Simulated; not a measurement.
Single-point calculation, with input and output: CdSnS$_{2}$

The run: single-point calculation of CdSnS$_{2}$ (interface cell, 12 atoms in the cell). Method and program: DFT, PBEsol, plane waves, PAW, no spin polarisation.

The structure derives from an entry of the Crystallography Open Database.

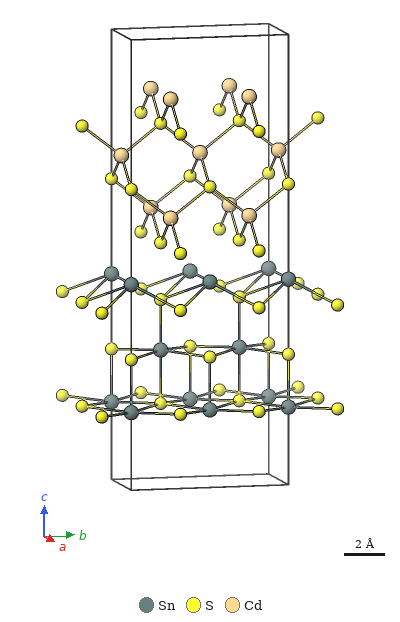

**Figure 1.** The structure as given in the input (ball-and-stick view of the 1 × 2 repeat of the cell, with the vacuum cut short, seen slightly off an axis; bonded neighbours outside the cell are drawn too). An atom can appear more than once, as a periodic image.

### Input file
```yaml
crystal:
  lattice:
    - [4.0583734765, 0.0, 0.0]
    - [0.0, 4.0583734765, 0.0]
    - [0.0, 0.0, 30.3275756952]
  atoms:
    - { symbol: Sn, position: [0.0, 0.0, 0.2401558094] }
    - { symbol: S, position: [0.5, 0.5, 0.2440646087] }
    - { symbol: Sn, position: [0.5, 0.5, 0.3332547112] }
    - { symbol: S, position: [0.0, 0.0, 0.3281798629] }
    - { symbol: Sn, position: [0.0, 0.0, 0.4534144807] }
    - { symbol: S, position: [0.5, 0.5, 0.4171370685] }
    - { symbol: S, position: [0.5, 0.5, 0.5120488686] }
    - { symbol: Cd, position: [1.0, 0.5, 0.5617062084] }
    - { symbol: S, position: [0.0, 0.0, 0.6120510151] }
    - { symbol: Cd, position: [0.5, 0.0, 0.6597691022] }
    - { symbol: S, position: [0.5, 0.5, 0.711113983] }
    - { symbol: Cd, position: [0.0, 0.5, 0.7600521482] }
basis:
  ecutwfc: 420
kpoints:
  mp_grid: { grid: [2, 2, 1] }
hamiltonian:
  xc: pbesol
scf:
  occupations: { method: gaussian, width: 0.05 }
output:
  forces: true
  eigenvalues: true
efield:
  axis: 3
  dipole_correction: true
  ramp_width: 0.04
```

Run as:
```bash
dft run input.yaml --threads 4 --pin off --max-ram 10240MiB --backend cpu --events-out ev --progress --plain --runs-dir out
```

### The program's output
```
Engine: dft, aarch64-unknown-linux-gnu
Pseudopotentials: kind: paw
Pseudopotential: Sn, paw, valence charge 14, recommended cutoff 420 eV (normal), Sn.paw
Pseudopotential: S, paw, valence charge 6, recommended cutoff 420 eV (normal), S.paw
Pseudopotential: Cd, paw, valence charge 20, recommended cutoff 420 eV (normal), Cd.paw
Functional definition: PBEsol
  exchange = pbesol_x
  correlation = pbesol_c
Crystal: 12 atoms, lattice volume = 499.507 Å³
Basis set: ecut = 420 eV, 9789 PW (Γ), exchange–correlation on 60×60×432 points (8 copies of the dense FFT grid, shifted against one another)
Bands: 83, of which v1, the nominal top of the filled ones, is band 69 counted from 1 (68 counted from 0)
Symmetry: 4 space group operations
Space group: Pmm2 (ITA 25), of the structure as read, at distance tolerance 7.9e-5 Å
k-points: 4
Non-local potential: Sn, projectors of the file, l = 0: 2, l = 1: 2, l = 2: 2, l = 3: 2
Non-local potential: S, projectors of the file, l = 0: 2, l = 1: 2, l = 2: 2
Non-local potential: Cd, projectors of the file, l = 0: 3, l = 1: 2, l = 2: 2, l = 3: 1
PAW form: soft (Blöchl's): semilocal exchange-correlation on the pseudo side does not see the compensation charge
PAW frozen core: Sn, regenerated for the run's functional, and the local potential with it (the file was generated under x = pbe(κ = 0.804, μ = 0.2195149727645171), c = pbe(β = 0.06672455060314922))
PAW frozen core: S, regenerated for the run's functional, and the local potential with it (the file was generated under x = pbe(κ = 0.804, μ = 0.2195149727645171), c = pbe(β = 0.06672455060314922))
PAW frozen core: Cd, regenerated for the run's functional, and the local potential with it (the file was generated under x = pbe(κ = 0.804, μ = 0.2195149727645171), c = pbe(β = 0.06672455060314922))
PAW one-centre angular grid: Sn, 590 points (default); XC on 64 Gauss nodes
PAW one-centre angular grid: S, 110 points (default); XC on 64 Gauss nodes
PAW one-centre angular grid: Cd, 590 points (default); XC on 64 Gauss nodes
Initial density: superposition of atomic densities (neutral atoms: chi_scale 0, normalization atom), corrected by the library's trained network
Initial wavefunctions: pseudopotential atomic-orbital guess
Functional: x = pbesol(κ = 0.804, μ = 0.12345679012345678), c = pbesol(β = 0.046)
SCF iter   1: F=—  HF=-47712.179608 eV  |F-HF|=—  |Δ(HF+E_count)|=         —  Δρ=4.91e-3  dr2=6.91e-1  ethr=1.77e-3  p=0.007 e·Å  D=2.61e-3 V/Å  ΔV_dip=-0.08 eV  dr2_dipole=3.71e-1  V_vac-E_F(+/−)=4.13/4.21 eV  ⟨swp⟩=9.0  Hψ=1438  notcnv=0  defer=2
efield: sawtooth ramp at fractional position 0.9801 (placed from the atoms, in the widest stretch of the axis that holds none; the zero of the levels goes with the place), width 0.0400; the density the first Hamiltonian is built on has a dipole p = 0.007 e·Å; the dipole correction subtracts the counter field D = 2.61e-3 V/Å, which shifts the + side's vacuum level by -0.08 eV against the − side's; the planar-averaged density in the ramp window peaks in size at 1.2e-5 e/Å³
preconditioner: auto → Resta (q_TF=auto, 2.202 Å⁻¹)  ε∞=2.8  [insulator: Δε(μ)=0.349 eV  Ē_g=13.157 eV  σ=0.050 eV  W_gap=1.00  n_scr=92 (ndim 8)  ℏωp=17.7 eV  f_vac=0.379  D(μ)=0.00/eV (n_scr^D=0)  ε∞_Penn≈2.8  vacuum switching on, ρ_ref=1.3e-2 e/Å³]
SCF iter   2: F=—  HF=-47713.813845 eV  |F-HF|=—  |Δ(HF+E_count)|=    1.63e0  Δρ=1.12e-2  dr2=4.37e1  ethr=5.01e-4  p=-0.251 e·Å  D=-9.09e-2 V/Å  ΔV_dip=2.76 eV  dr2_dipole=5.08e1  V_vac-E_F(+/−)=5.56/2.80 eV  ⟨swp⟩=3.0  Hψ=494  notcnv=0  defer=25  recentre
preconditioner: auto → LDOS  [insulator: Δε(μ)=0.143 eV  Ē_g=8.651 eV  σ=0.050 eV  W_gap=0.96  n_scr=92 (ndim 8)  ℏωp=15.2 eV  f_vac=0.379  D(μ)=1.47/eV (n_scr^D=6)  ε∞_Penn≈4.1  β→1.0]
SCF iter   3: F=—  HF=-47712.163786 eV  |F-HF|=—  |Δ(HF+E_count)|=    1.65e0  Δρ=4.28e-3  dr2=5.80e-1  ethr=5.01e-4  p=0.009 e·Å  D=3.40e-3 V/Å  ΔV_dip=-0.10 eV  dr2_dipole=3.49e-1  V_vac-E_F(+/−)=4.10/4.21 eV  ⟨swp⟩=3.0  Hψ=469  notcnv=0  defer=16
SCF iter   4: F=—  HF=-47712.135955 eV  |F-HF|=—  |Δ(HF+E_count)|=   2.78e-2  Δρ=3.90e-3  dr2=3.28e-1  ethr=4.21e-4  p=-0.012 e·Å  D=-4.21e-3 V/Å  ΔV_dip=0.13 eV  dr2_dipole=1.54e-1  V_vac-E_F(+/−)=4.17/4.04 eV  ⟨swp⟩=1.0  Hψ=384  notcnv=0  defer=17
SCF iter   5: F=—  HF=-47712.125917 eV  |F-HF|=—  |Δ(HF+E_count)|=   1.00e-2  Δρ=3.64e-3  dr2=2.60e0  ethr=2.38e-4  p=-0.043 e·Å  D=-1.55e-2 V/Å  ΔV_dip=0.47 eV  dr2_dipole=2.92e0  V_vac-E_F(+/−)=4.27/3.80 eV  ⟨swp⟩=2.0  Hψ=340  notcnv=0  defer=18  recentre
SCF iter   6: F=—  HF=-47712.107931 eV  |F-HF|=—  |Δ(HF+E_count)|=   1.80e-2  Δρ=2.70e-3  dr2=7.16e-2  ethr=2.38e-4  p=-0.024 e·Å  D=-8.79e-3 V/Å  ΔV_dip=0.27 eV  dr2_dipole=3.54e-3  V_vac-E_F(+/−)=4.19/3.92 eV  ⟨swp⟩=1.5  Hψ=387  notcnv=0  defer=22
SCF iter   7: F=—  HF=-47712.111667 eV  |F-HF|=—  |Δ(HF+E_count)|=   3.74e-3  Δρ=2.60e-3  dr2=1.78e0  ethr=5.19e-5  p=-0.020 e·Å  D=-7.37e-3 V/Å  ΔV_dip=0.22 eV  dr2_dipole=1.98e0  V_vac-E_F(+/−)=4.15/3.93 eV  ⟨swp⟩=2.0  Hψ=490  notcnv=0  defer=22  recentre
SCF iter   8: F=—  HF=-47712.103617 eV  |F-HF|=—  |Δ(HF+E_count)|=   8.05e-3  Δρ=1.67e-3  dr2=7.54e-1  ethr=5.19e-5  p=-0.017 e·Å  D=-6.29e-3 V/Å  ΔV_dip=0.19 eV  dr2_dipole=8.83e-1  V_vac-E_F(+/−)=4.12/3.93 eV  ⟨swp⟩=1.0  Hψ=384  notcnv=0  defer=23
SCF iter   9: F=—  HF=-47712.095894 eV  |F-HF|=—  |Δ(HF+E_count)|=   7.72e-3  Δρ=2.92e-4  dr2=1.76e-2  ethr=5.19e-5  p=-0.007 e·Å  D=-2.62e-3 V/Å  ΔV_dip=0.08 eV  dr2_dipole=1.57e-2  V_vac-E_F(+/−)=4.08/4.00 eV  ⟨swp⟩=1.0  Hψ=305  notcnv=0  defer=23
SCF iter  10: F=—  HF=-47712.095928 eV  |F-HF|=—  |Δ(HF+E_count)|=   3.34e-5  Δρ=3.78e-4  dr2=2.69e-2  ethr=1.28e-5  p=0.001 e·Å  D=2.04e-4 V/Å  ΔV_dip=-0.01 eV  dr2_dipole=2.35e-2  V_vac-E_F(+/−)=4.05/4.06 eV  ⟨swp⟩=1.2  Hψ=307  notcnv=0  defer=23
SCF iter  11: F=—  HF=-47712.095697 eV  |F-HF|=—  |Δ(HF+E_count)|=   2.31e-4  Δρ=3.31e-4  dr2=2.00e-2  ethr=1.28e-5  p=0.000 e·Å  D=5.27e-5 V/Å  ΔV_dip=-0.00 eV  dr2_dipole=1.99e-2  V_vac-E_F(+/−)=4.06/4.06 eV  ⟨swp⟩=1.0  Hψ=305  notcnv=0  defer=23
SCF iter  12: F=—  HF=-47712.095623 eV  |F-HF|=—  |Δ(HF+E_count)|=   7.41e-5  Δρ=2.97e-4  dr2=2.01e-2  ethr=1.28e-5  p=-0.000 e·Å  D=-4.09e-5 V/Å  ΔV_dip=0.00 eV  dr2_dipole=2.06e-2  V_vac-E_F(+/−)=4.06/4.06 eV  ⟨swp⟩=1.0  Hψ=305  notcnv=0  defer=23
SCF iter  13: F=—  HF=-47712.095320 eV  |F-HF|=—  |Δ(HF+E_count)|=   3.03e-4  Δρ=2.26e-4  dr2=1.15e-2  ethr=1.28e-5  p=-0.002 e·Å  D=-5.46e-4 V/Å  ΔV_dip=0.02 eV  dr2_dipole=1.21e-2  V_vac-E_F(+/−)=4.07/4.05 eV  ⟨swp⟩=1.0  Hψ=305  notcnv=0  defer=23
SCF iter  14: F=—  HF=-47712.095102 eV  |F-HF|=—  |Δ(HF+E_count)|=   2.19e-4  Δρ=1.33e-4  dr2=3.85e-3  ethr=8.31e-6  p=-0.003 e·Å  D=-9.54e-4 V/Å  ΔV_dip=0.03 eV  dr2_dipole=4.19e-3  V_vac-E_F(+/−)=4.08/4.05 eV  ⟨swp⟩=1.0  Hψ=305  notcnv=0  defer=23
SCF iter  15: F=—  HF=-47712.095024 eV  |F-HF|=—  |Δ(HF+E_count)|=   7.71e-5  Δρ=2.33e-5  dr2=7.11e-5  ethr=2.79e-6  p=-0.004 e·Å  D=-1.44e-3 V/Å  ΔV_dip=0.04 eV  dr2_dipole=8.09e-5  V_vac-E_F(+/−)=4.08/4.04 eV  ⟨swp⟩=1.0  Hψ=323  notcnv=0  defer=23
SCF iter  16: F=—  HF=-47712.095435 eV  |F-HF|=—  |Δ(HF+E_count)|=   4.11e-4  Δρ=2.74e-5  dr2=1.56e-4  ethr=5.15e-8  p=-0.004 e·Å  D=-1.38e-3 V/Å  ΔV_dip=0.04 eV  dr2_dipole=1.75e-4  V_vac-E_F(+/−)=4.08/4.04 eV  ⟨swp⟩=1.0  Hψ=309  notcnv=0  defer=23
SCF iter  17: F=—  HF=-47712.095431 eV  |F-HF|=—  |Δ(HF+E_count)|=   3.52e-6  Δρ=3.85e-6  dr2=5.70e-7  ethr=5.15e-8  p=-0.004 e·Å  D=-1.47e-3 V/Å  ΔV_dip=0.04 eV  dr2_dipole=5.71e-7  V_vac-E_F(+/−)=4.08/4.04 eV  ⟨swp⟩=1.0  Hψ=305  notcnv=0  defer=23
SCF iter  18: F=-47712.095431 eV  HF=-47712.095431 eV  |F-HF|=5.68e-8  |Δ(HF+E_count)|=   3.79e-8  Δρ=1.61e-6  dr2=6.07e-8  ethr=7.25e-11  p=-0.004 e·Å  D=-1.48e-3 V/Å  ΔV_dip=0.04 eV  dr2_dipole=6.87e-9  V_vac-E_F(+/−)=4.08/4.04 eV  ⟨swp⟩=11.8  Hψ=1558  notcnv=0
SCF 1 converged in 18 iterations: F = -47712.095431 eV  dr2 = 6.07e-8
  greatest PAW one-centre occupation: 1.000 electrons in one spin orbital (limit 2), on the Cd atom at site 9 (counted from 0), in its partial waves of l = 0
```

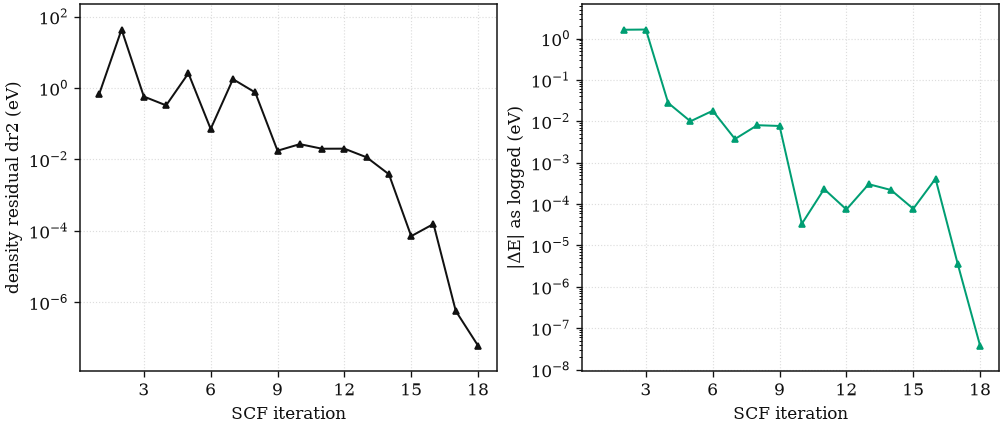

**Figure 2.** Convergence of the self-consistent field: density residual dr2 and size of the energy change against the SCF iteration. The residual falls unevenly and jumps up by a factor of two or more 4 times on the way down.

```
SCF converged after 18 iterations
Free energy (F): -47712.095431 eV
Harris-Foulkes:  -47712.095431 eV  (|F-HF|=5.68e-8)
Internal energy: -47712.090028 eV  (E = F + TS)
E sigma→0 (E₀):  -47712.092730 eV
Entropy (-TS):   -0.005403 eV (-0.450 meV/atom)
Fermi energy:    3.210668 eV
Dipole field:    D = -0.001410 V/Å  (p = -0.003892 e·Å, saw-weighted, corrected)
Work function:   Φ+ = 4.0817 eV   Φ− = 4.0390 eV
Levels:          The Fermi level and band energies are counted from a zero that moves with the ramp; work functions are not
--- Per-component energies (eV) ---
  E_band       = -2519.847750
  E_kinetic    = 2706.552797
  E_local      = -98328.272240  (includes V_loc(G=0)·N_el)
  E_nonlocal   = 189.510167
  E_hartree    = 48542.125432
  E_xc         = -2236.873323
  E_vxc        = -1471.654322  (∫ρ·V_xc dr)
  E_paw        = -27734.294480  (= ΣΔE_a)
  E_vpaw       = -2700.330706  (= ΣTr[D̂ρ^β])
  E_aug_tail   = 0.000046  (compensation charges beyond the density's cutoff)
  E_efield     = 0.000003  (sawtooth field / dipole correction)
  E_vefield    = 0.082929  (∫n·V_field dr)
  E_ewald      = 29146.909476
  E_core_change = 2.252094  (= ΣΔE_core)
  E_smearing   = -0.005403  (= −TS)
  E_closure    = -0.000000  (closes the sum)
  Σ components = -47712.095431   (vs F -47712.095431, Δ=0.00e0)
--- Forces (eV/Å), atoms counted from 1 ---
  atom   1  Sn     0.00000000     0.00000000    -0.10217730
  atom   2  S      0.00000000     0.00000000     1.03749813
  atom   3  Sn     0.00000000     0.00000000     0.15151246
  atom   4  S      0.00000000     0.00000000    -0.65906188
  atom   5  Sn     0.00000000     0.00000000     0.22241740
  atom   6  S      0.00000000     0.00000000    -0.97934341
  atom   7  S      0.00000000     0.00000000     0.37109527
  atom   8  Cd     0.00000000     0.00000000     0.07186505
  atom   9  S      0.00000000     0.00000000    -0.09583459
  atom  10  Cd     0.00000000     0.00000000     0.03736112
  atom  11  S      0.00000000     0.00000000     0.05037274
  atom  12  Cd     0.00000000     0.00000000    -0.10571311
  max |Σ_I F_I| component: 8.13e-6 eV/Å
--- Band table (eV) ---
  k-point 0: bands = ["-99.3089", "-98.9905", "-98.6592", "-60.4546", "-60.4020", "-60.3607", "-60.1035", "-60.0933", "-60.0789", "-59.7794", "-59.7617", "-59.7393", "-19.1500", "-19.1401", "-19.1305", "-19.1230", "-19.1064", "-18.9238", "-18.9003", "-18.8498", "-18.8354", "-18.8346", "-18.8292", "-18.8162", "-18.7615", "-18.7246", "-18.7212", "-11.0634", "-10.0549", "-9.9877", "-9.6298", "-9.5305", "-8.5941", "-5.6088", "-5.5720", "-5.4097", "-5.3643", "-5.3470", "-5.2543", "-5.2472", "-5.2328", "-5.1112", "-4.9879", "-4.9703", "-4.9652", "-4.8785", "-4.7306", "-4.6121", "-3.9677", "-3.2001", "-2.3148", "-1.5989", "-1.4516", "-0.9529", "-0.9527", "-0.2332", "0.0844", "0.0875", "0.5864", "0.6227", "0.8795", "0.9176", "0.9577", "1.5613", "1.6273", "1.7144", "2.1659", "2.3240", "2.6256", "2.9140", "3.6031", "4.9497", "5.3784", "5.7936", "6.0950", "6.6633", "6.7350", "6.8573", "6.9212", "7.1607", "7.4667", "7.5957", "7.6790"]
  k-point 1: bands = ["-99.3089", "-98.9904", "-98.6592", "-60.4549", "-60.4020", "-60.3607", "-60.1039", "-60.0933", "-60.0789", "-59.7794", "-59.7621", "-59.7392", "-19.1451", "-19.1381", "-19.1224", "-19.1222", "-19.1137", "-18.9122", "-18.9092", "-18.8396", "-18.8361", "-18.8325", "-18.8219", "-18.8201", "-18.7492", "-18.7288", "-18.7242", "-10.0914", "-9.7675", "-9.7650", "-9.5209", "-9.4848", "-8.4646", "-5.5889", "-5.5357", "-5.3934", "-5.3628", "-5.3132", "-5.2819", "-5.2678", "-5.0878", "-5.0695", "-5.0425", "-4.9881", "-4.9515", "-4.8799", "-4.7362", "-4.6933", "-4.6737", "-4.5739", "-4.3450", "-1.8057", "-1.7272", "-0.9792", "-0.5955", "-0.2214", "0.1727", "0.4421", "0.4822", "0.6941", "1.0119", "1.1801", "1.4836", "1.7696", "1.9839", "2.1411", "2.1956", "2.5642", "3.2596", "3.6820", "3.8269", "4.1030", "4.1948", "4.3937", "4.6142", "4.7565", "5.0918", "5.1512", "6.1061", "6.3760", "6.5298", "7.1896", "7.3233"]
  k-point 2: bands = ["-99.3089", "-98.9904", "-98.6592", "-60.4545", "-60.4020", "-60.3611", "-60.1034", "-60.0933", "-60.0793", "-59.7794", "-59.7616", "-59.7397", "-19.1480", "-19.1304", "-19.1296", "-19.1200", "-19.1136", "-18.9122", "-18.9073", "-18.8415", "-18.8366", "-18.8344", "-18.8195", "-18.8191", "-18.7503", "-18.7322", "-18.7208", "-10.0916", "-9.7654", "-9.7647", "-9.5100", "-9.4778", "-8.4360", "-5.4756", "-5.4499", "-5.4133", "-5.2918", "-5.2390", "-5.2091", "-5.1557", "-5.1341", "-5.0907", "-5.0669", "-5.0472", "-4.9079", "-4.8902", "-4.8034", "-4.6875", "-4.5457", "-4.4730", "-4.4700", "-1.9439", "-1.8362", "-1.3965", "-1.1370", "-0.3199", "0.2733", "0.4421", "0.5742", "0.6771", "0.6909", "1.2397", "1.5214", "1.7807", "1.8092", "1.8486", "2.4842", "2.7168", "3.1617", "3.3882", "4.0223", "4.0741", "4.1820", "4.6192", "4.7673", "5.0081", "5.0426", "5.4935", "5.7630", "6.5059", "7.2311", "7.3485", "8.2444"]
  k-point 3: bands = ["-99.3089", "-98.9904", "-98.6592", "-60.4549", "-60.4020", "-60.3611", "-60.1039", "-60.0933", "-60.0793", "-59.7794", "-59.7621", "-59.7396", "-19.1370", "-19.1363", "-19.1286", "-19.1257", "-19.1090", "-18.9362", "-18.8883", "-18.8613", "-18.8410", "-18.8357", "-18.8179", "-18.7998", "-18.7424", "-18.7298", "-18.7265", "-9.6624", "-9.6215", "-9.3347", "-9.3162", "-9.2104", "-8.2917", "-5.4324", "-5.4064", "-5.3743", "-5.3438", "-5.2390", "-5.1680", "-5.1391", "-5.0868", "-5.0382", "-4.7908", "-4.7705", "-4.7179", "-4.5976", "-4.4196", "-4.2911", "-3.6373", "-3.6070", "-3.1898", "-2.8841", "-2.8836", "-1.8267", "-1.6583", "-1.6167", "-1.4633", "-1.1529", "-1.0200", "-0.7698", "-0.6521", "0.0309", "0.1703", "0.2580", "0.3784", "0.5007", "1.1564", "1.3808", "2.9123", "3.6012", "4.2439", "4.5209", "5.0427", "5.6159", "6.0139", "6.3645", "6.8322", "7.2781", "7.3231", "7.5850", "7.6980", "7.9370", "8.0358"]
```

### Summary

- outcome: converged
- electrons treated: 138
- free energy: −47712.0954 eV
- Fermi energy: 3.211 eV
- gap on the k-point mesh: none (metallic)
- largest force (length of the vector): 1.037 eV/Å
- hardware: 4 threads of Arm Neoverse V1, 24 GiB of memory available, shared host
- wall time: 4.6 s (CPU time 17 s)
- peak memory: 1.1 GiB

### Remarks

Settings chosen away from the usual ones: kpoints.mp_grid.grid set to [2, 2, 1] (from [7, 7, 1]). These settings are looser than, or depart from, a standard set-up, so the numbers are not reference values for this system.
